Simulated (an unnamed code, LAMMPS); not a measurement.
# Which site? a vacancy of O in amorphous SiO1.7 (154 atoms): runs compared

At which site of amorphous SiO1.7 (154 atoms) does a vacancy of O cost least, and what about the site decides it?

Computed with the unnamed code: Kohn-Sham DFT, PBE, PAW (set soft_2), plane waves.

## 1. The cell as built

The cell holds 154 atoms: 57 Si and 97 O. Its edges and angles: a = 13.312 Å, b = 13.312 Å, c = 13.312 Å, α = 90.0°, β = 90.0°, γ = 90.0°. 154 atoms (57 Si, 97 O) placed at random at 2.22 g/cm³, melted at 5000 K for 10 ps at fixed volume with the Tersoff Si-O potential (Munetoh et al., Comput. Mater. Sci. 39, 334 (2007)). Quenched from 5000 K to 100 K at 1000 K/ps and fixed volume, held 5 ps.

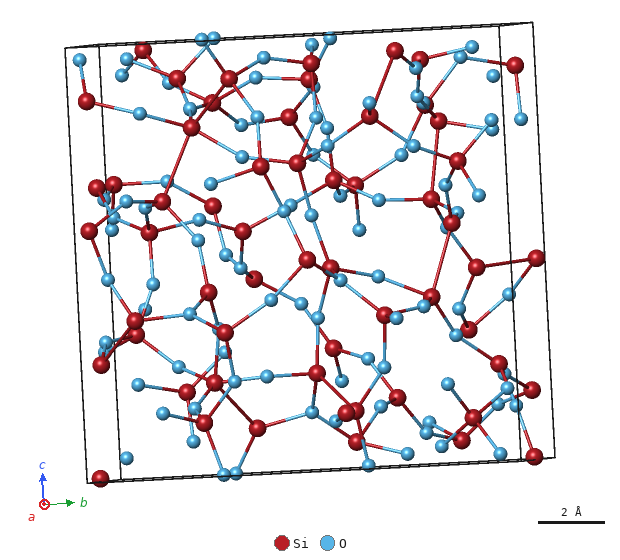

The cell as built. Bonds to atoms that aren't drawn are left out. Some periodic images of atoms are drawn too.

What the set-up can't give: The quench rate of 1000 K/ps far exceeds what a furnace or splat quench reaches, so expect more defects and frozen-in strain than in a real sample. The network of bonds at the start is that of the classical potential that made the cell, and needn't be the one that DFT or experiment would give. Only the Γ point is sampled, in a cell whose shortest periodic width is 13 Å.

## 2. The reference run

The reference is a single point at the end of the relaxation.

Every defect cell starts from the geometry of this run and is relaxed in the fixed cell.

Its input, with most atom lines left out:

```yaml
crystal:
  lattice:
    - [13.3125, 0.0, 0.0]
    - [0.0, 13.3125, 0.0]
    - [0.0, 0.0, 13.3125]
  atoms:
    - { symbol: Si, position: [0.17403, 0.11908, 0.98624] }
    - { symbol: Si, position: [0.655, 0.48559, 0.23086] }
    - { symbol: Si, position: [0.2356, 0.96037, 0.12849] }
    - { symbol: Si, position: [0.78812, 0.37235, 0.52825] }
    - { symbol: Si, position: [0.67824, 0.22132, 0.67208] }
    - { symbol: Si, position: [0.78524, 0.73099, 0.31725] }
    - { symbol: Si, position: [0.16519, 0.4886, 0.21681] }
    [... atom lines 8 to 154 left out ...]
kpoints:
  mp_grid: { grid: [1, 1, 1] }
hamiltonian:
  xc: pbe
scf:
  occupations: { method: fermi_dirac, width: 0.05 }
output:
  forces: true
  stress: true
  populations: true
  dos:
    method: { smearing: { sigma: 0.15 } }
    de: 0.1
    projected: { site_lists: { O: [O], Si: [Si] } }
  eigenvalues: true
  write_density: true
  write_potential: true
  volumetric_format: npy
```

| Quantity | Value |
| --- | --- |
| free energy per atom | -593.5353 eV/atom |
| r.m.s. force component | 0.04253 eV/Å |
| pressure | -2.841 GPa |

Filled and empty levels are parted by 0.787 eV (at Γ alone); a semilocal functional tends to put such gaps too low. In a disordered cell it changes from sample to sample, and tail or defect levels can set it.

## 3. The runs

Each row is one run, on 4 threads of Arm Neoverse V2, shared host. The free energy is the program's total, comparable only between runs with the same functional, potentials and atoms.

```csv
run,atoms,outcome,"ionic steps, all passes",free energy (eV),time,host memory (GiB)
Single point at the start,154,converged,-,-91350.835,45 s,3.3
Relaxation,154,cut at the time limit,88,-91404.435,38 min,3.3
Single point at the relaxed geometry,154,converged,-,-91404.435,61 s,3.3
"Vacancy of O, site O87",153,converged,15,-90836.556,9 min,3.3
"Vacancy of O, site O64",153,converged,17,-90834.621,13 min,3.3
"Vacancy of O, site O96",153,converged,13,-90834.069,7.8 min,3.3
"Vacancy of O, site O112",153,converged,13,-90834.259,9.1 min,3.3
"Vacancy of O, site O154",153,converged,12,-90834.518,7.5 min,3.3
```

In some runs the program notes that the exchange-correlation potential is rough where the density is thin.

The surroundings of site O87, the cheapest one, after relaxation: 10 atoms, nearest first, with positions taken from that point. Atoms keep their numbers of the cell before the removal, where the removed atom was number 87.

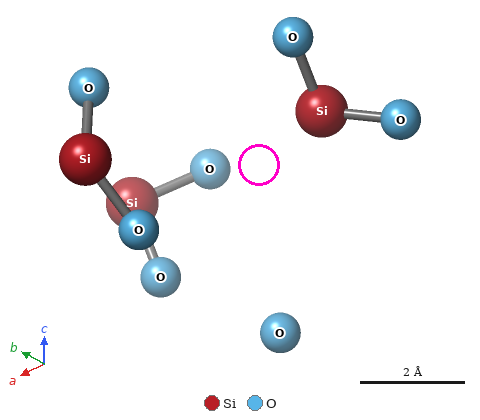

The atoms of the table, within 3.6 Å (arrows a, b, c point along x, y, z); some may hide others. A ring marks the centre wherever it is empty.

```csv
atom,x,y,z,distance (Å),bonds
Si13,-1.29,-0.41,0.84,1.59,2
O94,-1.79,0.91,1.72,2.64,2
O76,2.31,-1.06,1.35,2.87,2
O127,1.41,1.87,-1.70,2.89,2
O109,-2.69,-1.15,0.39,2.95,2
O116,1.34,-2.01,-2.34,3.36,2
O107,3.18,-0.60,-0.93,3.37,2
Si44,1.66,3.09,-0.54,3.55,4
Si4,3.50,-0.13,0.67,3.57,4
O128,1.70,2.95,1.15,3.60,2
```

The column of bonds counts only the pairs O-Si within 2.16 Å, Si-Si within 2.51 Å; other neighbours, such as metal atoms beside each other in a compound, aren't counted, and periodic images can show an atom twice.

## 4. The sites compared

All these cells hold the same atoms, so their energies can be compared with no chemical potential.

```csv
site,neighbours,mean distance (Å),atoms within 6 Å,energy over the best site (eV),before relaxation (eV),gain on relaxing (eV)
O87,Si,1.52,50,0.00,0.00,0.32
O64,Si3,1.86,64,1.94,2.59,0.97
O154,Si2,1.66,59,2.04,2.45,0.73
O112,Si2,1.66,64,2.30,2.55,0.57
O96,Si2,1.69,59,2.49,2.61,0.44
```

Neighbours are those of the relaxed host within 2.16 Å (O-Si); other pairs aren't counted.

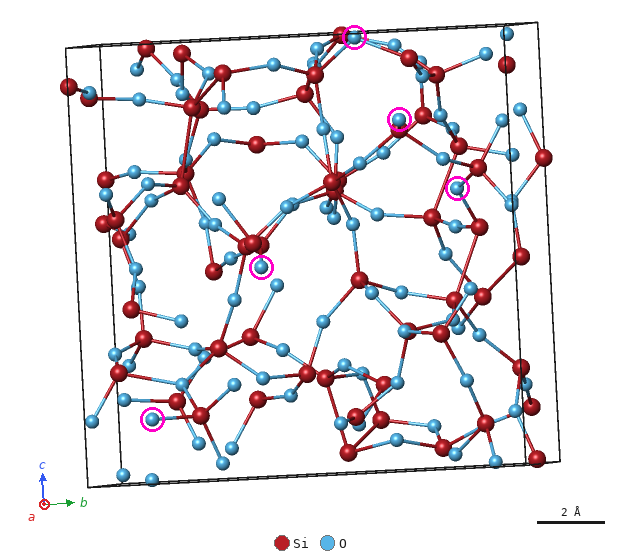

The relaxed cell with the tried sites ringed. Bonds to atoms that aren't drawn are left out. Some periodic images of atoms are drawn too.

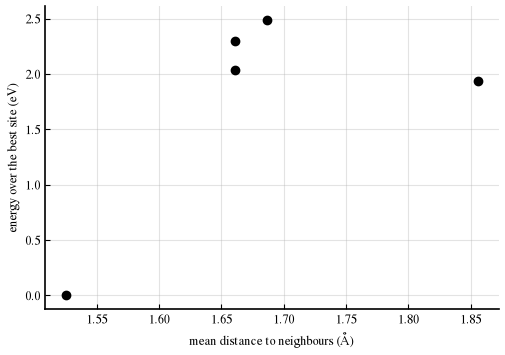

Site energy against the site's surroundings.

## 5. What came out

The cheapest site is O87 (1 neighbour, Si); the dearest, O96 (2 neighbours, Si2), costs 2.5 eV more. By coordination the energies over the best site are 0.00 eV with 1 neighbour, 2.04 to 2.49 eV with 2 neighbours and 1.94 eV with 3 neighbours. Relaxation gains 0.32 to 0.97 eV and leaves the best site the same.

**Limits.** Defects are neutral and interact with their images. The defect cells ran without spin polarisation, so cut bonds can't carry moments. The host's own relaxation stopped at its limit, so the gains on relaxing hold what was left of it. Only 5 of the 97 O sites were tried; unless symmetry makes the others alike to these, a cheaper one may exist. The stress is far from hydrostatic: its diagonal is -3.5, -0.1, -4.9 GPa, compression counted positive. The pressure of -2.8 GPa shows the cell to be stretched for this functional.

The DFT runs together took 87 min of wall time.

[Logs are printed without paths, hosts, clocks, repeated set-up lines and the standing remarks that a program may print on its own settings, such as how far it seeks lower states.]

[Hosts, paths, dates, database ids (printed as entryN), source tags and the programs' standing remarks are cut or masked in the printed files.]
